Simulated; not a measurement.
# ScAl: symmetry broken, then relaxed

Aim: for ScAl, break the symmetry and see whether a relaxation comes back and disturb the structure and relax it again.

Computed with an electronic-structure code (DFT r2SCAN, scalar-relativistic, plane waves, PAW, unless a step's input says otherwise).

2 further runs of the same task are left out: 2 set aside as unsound or not needed.

## Step 1: The starting structure

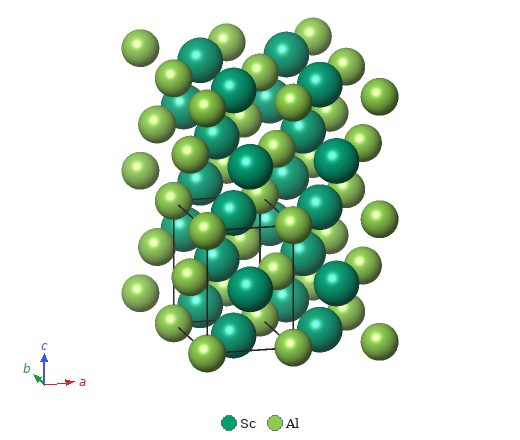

The starting structure, seen slightly off an axis (scandium teal, aluminium green). 2×2×2 cells are drawn. Atoms on the faces are drawn again on the opposite ones.

Coordinates:

```
CELL_PARAMETERS angstrom
-3.36910 0.00000 0.00000
0.00000 3.36910 3.36910
0.00000 3.36910 -3.36910
ATOMIC_POSITIONS crystal
Sc 0.50000 0.50000 0.00000
Sc 0.50000 0.00000 0.50000
Al 0.00000 0.50000 0.50000
Al 0.00000 0.00000 0.00000
```

It goes back to an entry of the Materials Project, which need not be the stable form.

It is built from the cell relaxed beforehand with the same method (19.12 Å³/atom).

## Step 2: Zero of the scan

The input, input.yaml:

```yaml
crystal:
  lattice:
    - [-3.3690951251, 0.0, 0.0]
    - [0.0, 3.3690951251, 3.3690951251]
    - [0.0, 3.3690951251, -3.3690951251]
  atoms:
    - { symbol: Sc, position: [0.5, 0.5, 0.0] }
    - { symbol: Sc, position: [0.5, 0.0, 0.5] }
    - { symbol: Al, position: [0.0, 0.5, 0.5] }
    - { symbol: Al, position: [0.0, 0.0, 0.0] }
basis:
  ecutwfc: 500
kpoints:
  mp_grid: { grid: [10, 8, 8] }
hamiltonian:
  xc: r2scan
scf:
  occupations: { method: gaussian, width: 0.15 }
output:
  forces: true
  stress: true
  eigenvalues: true
```

The run is started by

```sh
dft run input.yaml --threads 1 --pin off --max-ram 2560MiB --backend cpu --events-out ev --progress --plain --runs-dir out
```

Log:

```text
Warning: RAYON_NUM_THREADS=1 ignored (pool sized by the plan → 1); use --threads N
Engine: dft, x86_64-unknown-linux-gnu
Pseudopotentials: kind: paw
Pseudopotential: Sc, paw, valence charge 11, recommended cutoff 500 eV (meta_gga), Sc.paw
Pseudopotential: Al, paw, valence charge 3, recommended cutoff 500 eV (meta_gga), Al.paw
Functional definition: r2SCAN
  parameter k0 = 0.174
  parameter k1 = 0.065
  parameter a1 = 4.9479
  exchange = r2scan_x(k0 = k0, k1 = k1, a1 = a1)
  correlation = r2scan_c
Crystal: 4 atoms, lattice volume = 76.484 Å³
Basis set: ecut = 500 eV, 1941 PW (Γ), exchange–correlation on 100×144×144 points (64 copies of the dense FFT grid, shifted against one another)
Bands: 18, of which v1, the nominal top of the filled ones, is band 14 counted from 1 (13 counted from 0)
Symmetry: 32 space group operations
Space group: Pm-3m (ITA 221), of the structure as read, at distance tolerance 4.2e-5 Å
k-points: 90 of 640
Non-local potential: Sc, projectors of the file, l = 0: 3, l = 1: 2, l = 2: 3, l = 3: 1
Non-local potential: Al, projectors of the file, l = 0: 2, l = 1: 2, l = 2: 1
PAW form: soft (Blöchl's): semilocal exchange-correlation on the pseudo side does not see the compensation charge
PAW frozen core: Sc, regenerated for the run's functional (the file was generated under x = pbe(κ = 0.804, μ = 0.2195149727645171), c = pbe(β = 0.06672455060314922))
PAW frozen core: Al, regenerated for the run's functional (the file was generated under x = pbe(κ = 0.804, μ = 0.2195149727645171), c = pbe(β = 0.06672455060314922))
PAW one-centre angular grid: Sc, 590 points (default); XC on 160 Gauss nodes
PAW one-centre angular grid: Al, 302 points (default); XC on 160 Gauss nodes
Initial density: superposition of atomic densities (neutral atoms: chi_scale 0, normalization atom), corrected by the library's trained network
Initial wavefunctions: pseudopotential atomic-orbital guess
Functional: x = r2scan, c = r2scan; τ floored in thin density (d = 2e-4 eV/Å³)
SCF iter   1: F=—  HF=-5363.875411 eV  |F-HF|=—  |Δ(HF+E_count)|=         —  Δρ=7.70e-3  dr2=3.94e-2  dr2_τ=1.79e-2  ethr=1.77e-3  ⟨swp⟩=4.9  Hψ=7651  notcnv=0
preconditioner: auto → Kerker (q_TF=auto, 2.308 Å⁻¹)  [metal: Δε(μ)=0.041 eV  Ē_g=4.458 eV  σ=0.150 eV  W_gap=0.15  n_scr=18 (ndim 8)  ℏωp=14.7 eV  f_vac=0.000  D(μ)=1.23/eV (n_scr^D=4)]
SCF iter   2: F=—  HF=-5363.941292 eV  |F-HF|=—  |Δ(HF+E_count)|=   6.59e-2  Δρ=3.49e-3  dr2=8.58e-3  dr2_τ=3.46e-4  ethr=1.41e-4  ⟨swp⟩=2.0  Hψ=3783  notcnv=0
SCF iter   3: F=—  HF=-5363.939898 eV  |F-HF|=—  |Δ(HF+E_count)|=   1.39e-3  Δρ=1.12e-3  dr2=1.08e-3  dr2_τ=4.27e-5  ethr=3.06e-5  ⟨swp⟩=2.9  Hψ=2725  notcnv=0
SCF iter   4: F=—  HF=-5363.939768 eV  |F-HF|=—  |Δ(HF+E_count)|=   1.30e-4  Δρ=2.24e-4  dr2=5.09e-5  dr2_τ=9.99e-7  ethr=3.85e-6  ⟨swp⟩=2.0  Hψ=2387  notcnv=0
SCF iter   5: F=—  HF=-5363.939755 eV  |F-HF|=—  |Δ(HF+E_count)|=   1.32e-5  Δρ=4.49e-5  dr2=1.17e-6  dr2_τ=9.40e-8  ethr=1.82e-7  ⟨swp⟩=2.0  Hψ=2112  notcnv=0
SCF iter   6: F=-5363.939755 eV  HF=-5363.939755 eV  |F-HF|=2.29e-8  |Δ(HF+E_count)|=   2.84e-7  Δρ=8.00e-6  dr2=3.42e-8  dr2_τ=7.83e-10  ethr=3.57e-10  ⟨swp⟩=5.5  Hψ=6774  notcnv=0
SCF 1 converged in 6 iterations: F = -5363.939755 eV  dr2 = 3.42e-8
SCF converged after 6 iterations
Free energy (F): -5363.939755 eV
Harris-Foulkes:  -5363.939755 eV  (|F-HF|=2.29e-8)
Internal energy: -5363.925696 eV  (E = F + TS)
E sigma→0 (E₀):  -5363.932726 eV
Entropy (-TS):   -0.014059 eV (-3.515 meV/atom)
Fermi energy:    9.730767 eV
--- Per-component energies (eV) ---
  E_band       = -325.831750
  E_kinetic    = 569.934579
  E_local      = -1825.728162  (includes V_loc(G=0)·N_el)
  E_nonlocal   = 183.522275
  E_hartree    = 661.500081
  E_xc         = -274.927263
  E_vxc        = -346.614720  (∫ρ·V_xc dr)
  E_paw        = -2874.940843  (= ΣΔE_a)
  E_vpaw       = -250.754828  (= ΣTr[D̂ρ^β])
  E_aug_tail   = 0.000008  (compensation charges beyond the density's cutoff)
  E_vtau       = 20.813314  (kinetic-family band-sum trace: ∫τ·v_τ [+ j·A + Jᵃ·Aᵃ] dr)
  E_ewald      = -1802.689171
  E_core_change = -0.597200  (= ΣΔE_core)
  E_smearing   = -0.014059  (= −TS)
  E_closure    = -0.000000  (closes the sum)
  Σ components = -5363.939755   (vs F -5363.939755, Δ=0.00e0)
--- Forces (eV/Å), atoms counted from 1 ---
  atom   1  Sc     0.00000000     0.00000000     0.00000000
  atom   2  Sc     0.00000000     0.00000000     0.00000000
  atom   3  Al    -0.00000000     0.00000000     0.00000000
  atom   4  Al     0.00000000     0.00000000     0.00000000
  max |Σ_I F_I| component: 1.43e-29 eV/Å
--- Stress (GPa, compression-positive) ---
        0.029081      -0.000000      -0.000000
       -0.000000       0.076211       0.000000
        0.000000       0.000000       0.076211
  P = ⅓ Tr σ = 0.0605 GPa (0.605 kbar)
--- Band table (eV; the first three rows and the last of 90) ---
  k-point 0: bands = ["-41.9109", "-41.8808", "-19.6617", "-19.6617", "-19.5032", "-19.5032", "-19.5024", "-19.4690", "0.6881", "4.7668", "7.5598", "7.5598", "8.8586", "9.0160", "9.0165", "11.4195", "11.4195", "12.6702"]
  k-point 1: bands = ["-41.9098", "-41.8819", "-19.6566", "-19.6557", "-19.5103", "-19.5093", "-19.5011", "-19.4702", "0.8055", "4.6040", "7.2829", "7.6019", "8.9394", "9.0269", "9.3200", "11.3865", "11.4629", "12.2064"]
  k-point 2: bands = ["-41.9065", "-41.8851", "-19.6419", "-19.6386", "-19.5300", "-19.5266", "-19.4975", "-19.4738", "1.1513", "4.0618", "7.1857", "7.7257", "8.7354", "8.9911", "9.9852", "11.3193", "11.4226", "11.5883"]
  k-point 89: bands = ["-41.8808", "-41.8808", "-19.6617", "-19.6617", "-19.6609", "-19.6609", "-19.4698", "-19.4698", "4.7674", "4.7674", "7.5591", "7.5591", "7.5602", "7.5602", "8.8575", "8.8575", "11.4189", "11.4189"]
```

Wall time 36 s (1 thread of Intel Xeon at 2.50GHz (Skylake/Cascade Lake), shared host); peak memory 0.58 GiB.

The cell is repeated 2 times, 4 atoms in all. Reference values: F = -5363.9398 eV; pressure 0.06 GPa; largest force 0.000 eV/Å; gap on the mesh none (metal).

## Step 3: Breaking the symmetry

A zone-boundary wave of random shape, sigma 0.05 Å. Displacements in the unstrained cell, with the mean shift removed:

```csv
atom,ux (Å),uy (Å),uz (Å)
Sc1,-0.017,0.088,0.060
Sc2,0.017,-0.088,-0.060
Al3,-0.022,-0.031,-0.084
Al4,0.022,0.031,0.084
```

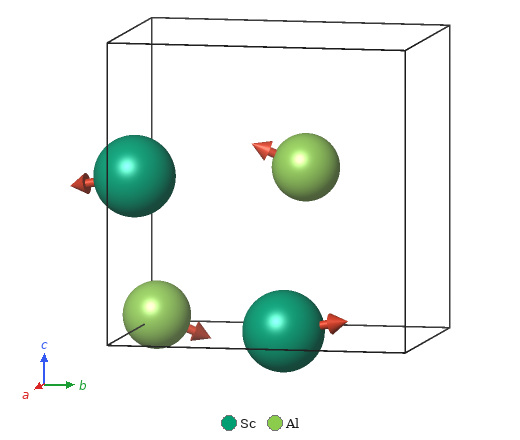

The displacements as arrows, enlarged. Each atom of the cell is drawn once.

## Step 4: The disturbed cell, one point

The input, input.yaml:

```yaml
crystal:
  lattice:
    - [-3.3690951251, 0.0, 0.0]
    - [0.0, 3.3690951251, 3.3690951251]
    - [0.0, 3.3690951251, -3.3690951251]
  atoms:
    - { symbol: Sc, position: [0.5050912425, 0.5220215225, 0.0041912223] }
    - { symbol: Sc, position: [0.4949087575, -0.0220215225, 0.4958087777] }
    - { symbol: Al, position: [0.00657968, 0.4830169716, 0.5078259628] }
    - { symbol: Al, position: [-0.00657968, 0.0169830284, -0.0078259628] }
basis:
  ecutwfc: 500
kpoints:
  mp_grid: { grid: [10, 8, 8] }
hamiltonian:
  xc: r2scan
scf:
  occupations: { method: gaussian, width: 0.15 }
output:
  forces: true
  stress: true
  eigenvalues: true
```

The run is started by

```sh
dft run input.yaml --threads 1 --pin off --max-ram 2560MiB --backend cpu --events-out ev --progress --plain --runs-dir out
```

Log (excerpt; [...] marks lines left out):

```text
Warning: RAYON_NUM_THREADS=1 ignored (pool sized by the plan → 1); use --threads N
[...]
[... 4 set-up lines as earlier in the session ...]
[...]
Crystal: 4 atoms, lattice volume = 76.484 Å³
[...]
  atom   4  Al    -0.16116901     0.26468719     0.15365251
[...]
--- Stress (GPa, compression-positive) ---
       -0.288259       0.034530       0.011345
        0.034530       0.724472       0.364344
        0.011345       0.364344       0.344859
  P = ⅓ Tr σ = 0.2604 GPa (2.604 kbar)
--- Band table (eV; the first three rows and the last of 324) ---
  k-point 0: bands = ["-41.9202", "-41.8860", "-19.6851", "-19.6707", "-19.5122", "-19.5069", "-19.5045", "-19.4703", "0.6875", "4.7812", "7.5346", "7.5596", "8.8665", "9.0280", "9.0562", "11.3946", "11.4281", "12.6255"]
[...]
```

Run time: 1.8 min. Hardware: 1 thread of Intel Xeon at 2.50GHz (Skylake/Cascade Lake), shared host; peak memory 0.85 GiB.

(Continued in part 2 of 4.)
